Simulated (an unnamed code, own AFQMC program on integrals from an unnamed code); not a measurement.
# CHBrN (doublet): quantum Monte Carlo beside coupled cluster at distance Br1–H2 along a hydrogen transfer = 1.421 Å, cc-pVTZ

Aim: compute CHBrN (doublet) with auxiliary-field quantum Monte Carlo on the same integrals as coupled cluster, and set the energies side by side.

Program: unnamed code, Gaussian basis, and an in-house AFQMC program on its integrals; all values are calculated. Level of theory: cc-pVTZ, frozen cores. These are calculated values, not measurements.

The runs, in order: PBE (unrestricted); CCSD(T) on UHF; r2SCAN (unrestricted); PBE0 (unrestricted); B3LYP (unrestricted); wB97M-V (unrestricted); B2PLYP (unrestricted); Phaseless AFQMC, CISD trial on UHF.

### 1 The geometry

The geometry derives from fragments relaxed apart (PBE0/def2-TZVP) and kept rigid, so it is no stationary point. A hydrogen atom is moved between rigid fragments. No spin-orbit coupling is included. The filled d shell of Br counts as core when cores are frozen.

4 atoms, charge 0, spin multiplicity 2.

Atoms are counted from 1 here; the program's logs count them from 0.

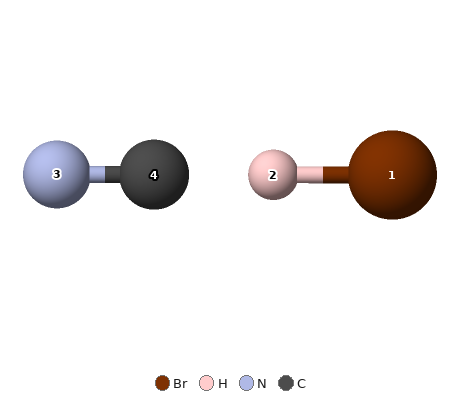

The structure; bromine brown, hydrogen pink, nitrogen light blue, carbon dark grey; atoms are numbered from 1 in the order of the file.

### 2 PBE (unrestricted)

Contents of in.yaml:

```yaml
crystal:
  periodic: [false, false, false]
  atoms:
    - {symbol: Br, position_ang: [0.000000, 0.000000, -2.067171]}
    - {symbol: H, position_ang: [0.000000, 0.000000, -0.646571]}
    - {symbol: N, position_ang: [0.000000, 0.000000, 1.936913]}
    - {symbol: C, position_ang: [0.000000, 0.000000, 0.776829]}
basis:
  gaussian: {orbitals: cc-pVTZ}
magnetization: {spin_polarized: true, initial_magnetization: 1}
hamiltonian: {xc: {name: PBE}}
output: {orbitals: {seedname: orbitals}}
```

Launch:

```console
> dft run in.yaml --threads 1 --pin off --events-out ev --progress --plain --max-ram 8192MiB --backend cpu
```

Standard output:

```text
Functional definition: PBE
  name "PBE"
  cite "Perdew, Burke & Ernzerhof, Phys. Rev. Lett. 77, 3865 (1996) doi:10.1103/PhysRevLett.77.3865"
  parent pbe
  parameter kappa = 0.804
  parameter beta = 0.06672455060314922
  exchange = pbe_x(kappa = kappa, mu = beta*pi^2/3)
  correlation = pbe_c(beta = beta)
773 factors; their error is unknown
mean field evaluation 1: about -72565.2283 eV, gradient 4.1e1 eV
mean field evaluation 2: about -72487.6314 eV, gradient 1.1e2 eV
mean field evaluation 4: about -72569.1731 eV, gradient 3.0e1 eV
mean field evaluation 8: about -72574.5360 eV, gradient 7.6e-1 eV
mean field evaluation 16: about -72574.5268 eV, gradient 1.1e-3 eV
mean field evaluation 32: about -72573.7318 eV, gradient 1.4e-1 eV
mean field evaluation 64: about -72573.4104 eV, gradient 9.1e-1 eV
mean field -72574.52678561 eV, -2667.0646665902 hartree, gradient 1.6e-5 eV, S^2 0.753953; 7 other end points of the search recorded, 0 dependent functions left out
reference -72574.52681160 eV, -2667.0646675451 hartree; 25, 24 occupied and 92, 93 virtual orbitals, 773 factors
Total energy: -72574.52681160 eV, -2667.0646675451 hartree
```

Run time: 12 s. Hardware: 1 thread of AMD EPYC 7R13 (Zen 3), shared host; peak memory 0.73 GiB.

From the report: ⟨S²⟩ of the determinant 0.754 (pure doublet: 0.75).

### 3 CCSD(T) on UHF

Changes to in.yaml since step 2:

```diff
@@ -10,3 +10,2 @@
 magnetization: {spin_polarized: true, initial_magnetization: 1}
-hamiltonian: {xc: {name: PBE}}
-output: {orbitals: {seedname: orbitals}}
+correlation: {method: ccsd_t, electrons: outside_noble_gas, hamiltonian_folder: ham}
```

Launch:

```console
> dft run in.yaml --threads 1 --pin off --events-out ev --progress --plain --max-ram 24576MiB --backend cuda --devices 0, --max-vram 18GiB
```

Standard output (excerpt; [...] marks lines left out):

```text
Functional definition: HF
  name "HF"
  cite "Fock, Z. Phys. 61, 126 (1930) doi:10.1007/BF01340294"
  parent pbe
[...]
719 factors; integrals over basis functions are off by at most 1.3e-3 eV
[...]
mean field -72525.49347318 eV, -2665.2627255943 hartree, gradient 4.9e-6 eV, S^2 1.087065; 8 other end points of the search recorded, 0 dependent functions left out
determinant -72525.49347318 eV, -2665.2627255943 hartree, with singles and doubles -72539.67351290 eV, -2665.7838324426 hartree
determinant -72524.51120946 eV, -2665.2266280682 hartree, with singles and doubles -72538.67269365 eV, -2665.7470530134 hartree
determinant -72524.47825317 eV, -2665.2254169472 hartree, with singles and doubles -72537.95026756 eV, -2665.7205043441 hartree
16 core orbitals not correlated: weight in the atoms' cores, before any rotation towards them, 1.000 or more for the frozen orbitals, at most 0.000 for the correlated occupied ones
reference -72525.49347318 eV, -2665.2627255943 hartree; 9, 8 occupied and 92, 93 virtual orbitals, 719 factors
second order -12.88815581 eV of doubles, -0.00000000 eV of singles
cycle   1  -14.08911627 eV  change   -8.2e-1 eV  update   2.5e-2
[...]
cycle  12  -14.14943434 eV  change    1.6e-5 eV  update   4.5e-6
perturbative correction -0.72825240 eV, -0.0267627821 hartree
Total energy: -72540.37115993 eV, -2665.8094704977 hartree
```

Wall time 24 s (1 × NVIDIA H100 80GB HBM3 with 1 thread of AMD EPYC 7R13 (Zen 3), shared host); peak host memory 0.82 GiB.

From the report: ⟨S²⟩ of the determinant 1.087 (pure doublet: 0.75); correlation -14.8777 eV; T1 0.053; largest double amplitude 0.08.

This run also writes the integrals to the folder ham.

### 4 r2SCAN (unrestricted)

Changes to in.yaml since step 3:

```diff
@@ -10,2 +10,2 @@
 magnetization: {spin_polarized: true, initial_magnetization: 1}
-correlation: {method: ccsd_t, electrons: outside_noble_gas, hamiltonian_folder: ham}
+hamiltonian: {xc: {name: r2SCAN}}
```

Launch:

```console
> dft run in.yaml --threads 1 --pin off --events-out ev --progress --plain --max-ram 8192MiB --backend cpu
```

Standard output (excerpt; [...] marks lines left out):

```text
Functional definition: r2SCAN
  name "r2SCAN"
  cite "Furness, Kaplan, Ning, Perdew & Sun, J. Phys. Chem. Lett. 11, 8208 (2020) doi:10.1021/acs.jpclett.0c02405"
  cite "Furness, Kaplan, Ning, Perdew & Sun, J. Phys. Chem. Lett. 11, 9248 (2020) doi:10.1021/acs.jpclett.0c03077"
  parent r2scan
[...]
773 factors; their error is unknown
[...]
mean field -72586.08978280 eV, -2667.4895988992 hartree, gradient 1.4e-5 eV, S^2 0.760176; 4 other end points of the search recorded, 0 dependent functions left out
reference -72586.08979077 eV, -2667.4895991921 hartree; 25, 24 occupied and 92, 93 virtual orbitals, 773 factors
Total energy: -72586.08979077 eV, -2667.4895991921 hartree
```

Wall time 17 s (1 thread of AMD EPYC 7R13 (Zen 3), shared host); peak memory 0.73 GiB.

From the report: ⟨S²⟩ of the determinant 0.760 (pure doublet: 0.75).

### 5 PBE0 (unrestricted)

Changes to in.yaml since step 4:

```diff
@@ -10,2 +10,3 @@
 magnetization: {spin_polarized: true, initial_magnetization: 1}
-hamiltonian: {xc: {name: r2SCAN}}
+hamiltonian: {xc: {name: PBE0}}
+output: {orbitals: {seedname: orbitals}}
```

Launched as before.

Standard output:

```text
Functional definition: PBE0
  name "PBE0"
  cite "Adamo & Barone, J. Chem. Phys. 110, 6158 (1999) doi:10.1063/1.478522"
  cite "Perdew, Burke & Ernzerhof, Phys. Rev. Lett. 77, 3865 (1996) doi:10.1103/PhysRevLett.77.3865"
  parent pbe
  parameter a = 0.25
  parameter kappa = 0.804
  parameter beta = 0.06672455060314922
  exchange = (1 - a)*pbe_x(kappa = kappa, mu = beta*pi^2/3) + a*exact_x
  correlation = pbe_c(beta = beta)
824 factors; their error is unknown
mean field evaluation 1: about -72569.4842 eV, gradient 3.5e1 eV
mean field evaluation 2: about -72540.4853 eV, gradient 7.7e1 eV
mean field evaluation 4: about -72574.0023 eV, gradient 1.4e1 eV
mean field evaluation 8: about -72576.3971 eV, gradient 9.0e-1 eV
mean field evaluation 16: about -72576.6297 eV, gradient 2.9e-3 eV
mean field evaluation 32: about -72575.7345 eV, gradient 1.5e-5 eV
mean field -72576.62965570 eV, -2667.1419456404 hartree, gradient 2.7e-5 eV, S^2 0.762294; 4 other end points of the search recorded, 0 dependent functions left out
reference -72576.62967521 eV, -2667.1419463575 hartree; 25, 24 occupied and 92, 93 virtual orbitals, 824 factors
Total energy: -72576.62967521 eV, -2667.1419463575 hartree
```

It took 11 s on 1 thread of AMD EPYC 7R13 (Zen 3), shared host; peak memory 1.3 GiB.

From the report: ⟨S²⟩ of the determinant 0.762 (pure doublet: 0.75).

### 6 B3LYP (unrestricted)

Changes to in.yaml since step 5:

```diff
@@ -10,3 +10,2 @@
 magnetization: {spin_polarized: true, initial_magnetization: 1}
-hamiltonian: {xc: {name: PBE0}}
-output: {orbitals: {seedname: orbitals}}
+hamiltonian: {xc: {name: B3LYP}}
```

The command is unchanged.

Standard output (excerpt; [...] marks lines left out):

```text
Functional definition: B3LYP
  name "B3LYP"
  cite "Stephens, Devlin, Chabalowski & Frisch, J. Phys. Chem. 98, 11623 (1994) doi:10.1021/j100096a001"
  cite "Becke, Phys. Rev. A 38, 3098 (1988) doi:10.1103/PhysRevA.38.3098"
  cite "Lee, Yang & Parr, Phys. Rev. B 37, 785 (1988) doi:10.1103/PhysRevB.37.785"
  cite "Vosko, Wilk & Nusair, Can. J. Phys. 58, 1200 (1980) doi:10.1139/p80-159"
[...]
803 factors; their error is unknown
[...]
mean field -72588.75048539 eV, -2667.5873779159 hartree, gradient 2.2e-5 eV, S^2 0.758772; 5 other end points of the search recorded, 0 dependent functions left out
reference -72588.75068273 eV, -2667.5873851680 hartree; 25, 24 occupied and 92, 93 virtual orbitals, 803 factors
Total energy: -72588.75068273 eV, -2667.5873851680 hartree
```

Wall time 11 s (1 thread of AMD EPYC 7R13 (Zen 3), shared host); peak memory 1.7 GiB.

From the report: ⟨S²⟩ of the determinant 0.759 (pure doublet: 0.75).

### 7 wB97M-V (unrestricted)

Changes to in.yaml since step 6:

```diff
@@ -10,2 +10,3 @@
 magnetization: {spin_polarized: true, initial_magnetization: 1}
-hamiltonian: {xc: {name: B3LYP}}
+hamiltonian: {xc: {name: wB97M-V}}
+output: {orbitals: {seedname: orbitals}}
```

Same command.

Standard output (excerpt; [...] marks lines left out):

```text
Functional definition: wB97M-V
  name "wB97M-V"
  cite "Mardirossian & Head-Gordon, J. Chem. Phys. 144, 214110 (2016) doi:10.1063/1.4952647"
  cite "Becke, J. Chem. Phys. 107, 8554 (1997) doi:10.1063/1.475007"
  cite "Vydrov & Van Voorhis, J. Chem. Phys. 133, 244103 (2010) doi:10.1063/1.3521275"
  # Of w^i u^j: cxij and so on, Table III.
[...]
  gx(w, u) = 1 - cx + cx01*u + cx10*w
  gss(w, u) = css00 + css04*u^4 + css10*w + css20*w^2 + css43*w^4*u^3
  gos(w, u) = cos00 + cos10*w + (cos20 + cos21*u)*w^2 + (cos60 + cos61*u)*w^6
[...]
      + integral(e_c_pw_mod_opposite_spin*gos(b97_w_opposite, b97_u_opposite)) + vv10(b, c)
795 factors; their error is unknown
137 factors; integrals over basis functions are off by at most 5.1e-5 eV
[...]
mean field -72582.95126987 eV, -2667.3742606763 hartree, gradient 2.8e-5 eV, S^2 0.761576; 1 other end points of the search recorded, 0 dependent functions left out
reference -72582.95130052 eV, -2667.3742618029 hartree; 25, 24 occupied and 92, 93 virtual orbitals, 795 factors
Total energy: -72582.95130052 eV, -2667.3742618029 hartree
```

Wall time 19 s (1 thread of AMD EPYC 7R13 (Zen 3), shared host); peak memory 1.7 GiB.

From the report: ⟨S²⟩ of the determinant 0.762 (pure doublet: 0.75).

### 8 B2PLYP (unrestricted)

Changes to in.yaml since step 7:

```diff
@@ -10,3 +10,3 @@
 magnetization: {spin_polarized: true, initial_magnetization: 1}
-hamiltonian: {xc: {name: wB97M-V}}
-output: {orbitals: {seedname: orbitals}}
+hamiltonian: {xc: {name: B2PLYP}}
+correlation: {electrons: outside_noble_gas}
```

Same command.

Standard output (excerpt; [...] marks lines left out):

```text
Functional definition: B2PLYP
  name "B2PLYP"
  cite "Grimme, J. Chem. Phys. 124, 034108 (2006) doi:10.1063/1.2148954"
  cite "Becke, Phys. Rev. A 38, 3098 (1988) doi:10.1103/PhysRevA.38.3098"
  cite "Lee, Yang & Parr, Phys. Rev. B 37, 785 (1988) doi:10.1103/PhysRevB.37.785"
[...]
719 factors; integrals over basis functions are off by at most 1.3e-3 eV
[...]
mean field -72569.88969977 eV, -2666.8942568286 hartree, gradient 2.0e-6 eV, S^2 0.787884; 6 other end points of the search recorded, 0 dependent functions left out
16 core orbitals not correlated: weight in the atoms' cores, before any rotation towards them, 1.000 or more for the frozen orbitals, at most 0.000 for the correlated occupied ones
reference -72569.88982586 eV, -2666.8942614624 hartree; 9, 8 occupied and 92, 93 virtual orbitals, 719 factors
second order -17.33337673 eV of doubles, -0.00000000 eV of singles
Total energy: -72574.56983758 eV, -2667.0662487208 hartree
```

It took 20 s on 1 thread of AMD EPYC 7R13 (Zen 3), shared host; peak memory 1.7 GiB.

From the report: ⟨S²⟩ of the determinant 0.788 (pure doublet: 0.75).

### 9 Phaseless AFQMC, CISD trial on UHF

It reads the integrals that the CCSD(T) run on this determinant wrote.

Launch:

```console
> afqmc ham --method phaseless --trial cisd --walkers 1500 --populations 20 --least-time 60 --time-step 0.005 --steps-per-block 50 --equilibration-blocks 28 --max-blocks 4000 --target-error 0.00024 --factor-cut 1e-05 --start spin_pure --seed 9811 --release-times 0.24,0.51,0.99,1.5 --release-step 0.03 --release-every 4 --taylor-order 6
```

Standard output:

```text
orbitals 101  electrons 9 8  factors 661 of 719
reference energy -2665.26272559 Eh
CCSD correlation -0.51998204 Eh in 16 cycles, weight of the determinant in the CISD state 0.7462
energy of the start -2665.734606 Eh
 block  time / (1/Eh)  mean weight  energy / Eh
     1     0.250  0.9998  -2665.755107
     2     0.500  0.9998  -2665.774001
     3     0.750  1.0007  -2665.786505
     4     1.000  1.0000  -2665.794756
     5     1.250  1.0002  -2665.801394
     6     1.500  0.9995  -2665.804080
     7     1.750  0.9998  -2665.807422
     8     2.000  0.9990  -2665.803714
     9     2.250  1.0001  -2665.805006
    10     2.500  0.9997  -2665.807279
    13     3.250  1.0000  -2665.812683
    16     4.000  0.9996  -2665.812797
    19     4.750  0.9998  -2665.812773
    22     5.500  0.9997  -2665.815148
    25     6.250  0.9999  -2665.810672
    28     7.000  1.0000  -2665.813268
    31     7.750  0.9997  -2665.812700
    34     8.500  0.9997  -2665.811793
    37     9.250  1.0007  -2665.812522
    40    10.000  0.9998  -2665.815475
    43    10.750  0.9993  -2665.806617
    46    11.500  1.0008  -2665.810435
    49    12.250  1.0004  -2665.813618
    52    13.000  1.0003  -2665.809171
    55    13.750  0.9999  -2665.809765
    58    14.500  1.0003  -2665.808877
    61    15.250  1.0000  -2665.808997
    64    16.000  0.9995  -2665.811153
    67    16.750  1.0001  -2665.808249
    70    17.500  0.9996  -2665.807871
    73    18.250  0.9993  -2665.807703
    76    19.000  0.9996  -2665.812450
    79    19.750  0.9997  -2665.812097
    82    20.500  1.0008  -2665.811618
    85    21.250  1.0001  -2665.810281
    88    22.000  0.9998  -2665.808281
    91    22.750  0.9998  -2665.810719
    94    23.500  1.0014  -2665.815760
    97    24.250  1.0003  -2665.809136
   100    25.000  1.0005  -2665.811387
   103    25.750  0.9997  -2665.808323
   106    26.500  0.9999  -2665.814288
   109    27.250  1.0003  -2665.807731
   112    28.000  1.0003  -2665.813507
   115    28.750  1.0005  -2665.812087
   118    29.500  1.0010  -2665.805927
error from the spread of 20 populations
released: time / (1/Eh)  energy / Eh  error  mean overlap
  0.24  -2665.811415  0.000645  1.0006
  0.51  -2665.812009  0.000658  1.0005
  0.99  -2665.812277  0.000603  1.0019
  1.50  -2665.814556  0.001305  0.9839
energy -2665.810684 +/- 0.000586 Eh
```

Energy -72540.4042 ± 0.0159 eV. Caveats: constraint bias not in the error; error above the target.

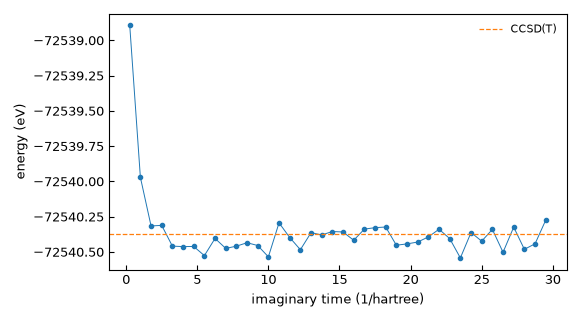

Block energies along the walk.

### 10 All levels side by side

On the UHF determinant, counted from CCSD(T) (a yardstick, not exact):

```
                                                level  energy (eV)  from CCSD(T) (meV)  statistical error (meV)
                                                   HF  -72525.4935            +14877.7                                  
                                                  MP2  -72538.3816             +1989.5                                  
                                                 CCSD  -72539.6429              +728.3                                  
                                              CCSD(T)  -72540.3712                 0.0                                  
Phaseless AFQMC, CISD trial, step 0.005, 1500 walkers  -72540.4042               -33.0                     15.9
```

The functionals' totals stand on their own zeros and serve differences with other points: PBE -72574.527 eV; r2SCAN -72586.090 eV; PBE0 -72576.630 eV; B3LYP -72588.751 eV; wB97M-V -72582.951 eV; B2PLYP -72574.570 eV.

### 11 Outcome

| quantity | value |
| --- | --- |
| Phaseless AFQMC, CISD trial on UHF from CCSD(T) | -33.0 ± 15.9 meV |

**Reading.** On UHF the phaseless walk with the CISD trial lies -33.0 meV from CCSD(T), within three error bars. Error bars are statistical and leave out the constraint, the time step and what remains of the start.
